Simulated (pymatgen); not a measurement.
# ZnGeAs₂: X-ray and neutron lines compared

ZnGeAs₂, trigonal, space group R3m (No. 160), a = 4.070 Å and c = 19.774 Å (computed by DFT). Both patterns were computed from this one structure by kinematic theory, for Mo Kα₁ radiation (0.7093 Å) and neutrons of 1.909 Å (nuclear scattering alone). The axis d doesn’t depend on the wavelength, so lines of the same planes stand at the same place.

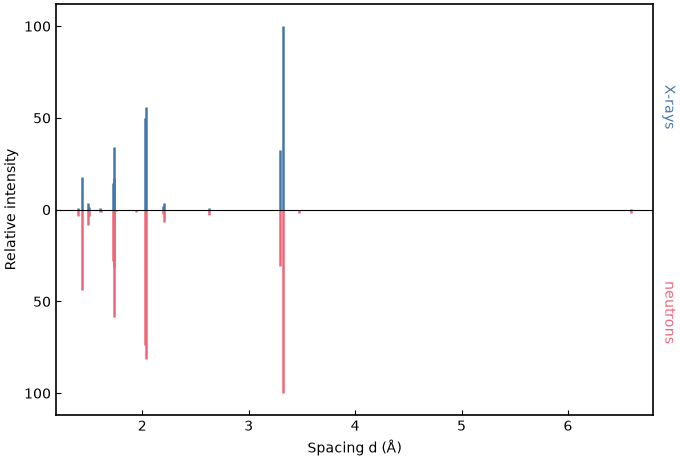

(012), at d = 3.320 Å, is the strongest line with both in the range shown. (208) goes from 18 % with X-rays to 44 % with neutrons. X-rays scatter from electrons, so As with 33 of them outweighs Zn with 30, and the atoms' scattering falls off towards small d. Neutrons scatter from nuclei, without such a fall-off, and with scattering lengths that have nothing to do with the number of electrons: 6.6 fm for As, 8.2 fm for Ge and 5.7 fm for Zn. Both patterns are scaled to their strongest line in the range shown; lines under about 0.5 % are missing. Whether ZnGeAs₂ takes this structure at room conditions isn't tested here.

Run times and hardware (pymatgen, ZnGeAs2), all on 1 thread of Arm Neoverse V1, shared host:

| run | wall time |
| --- | --- |
| X-ray powder pattern | 1.6 s |
| neutron powder pattern | 1.7 s |
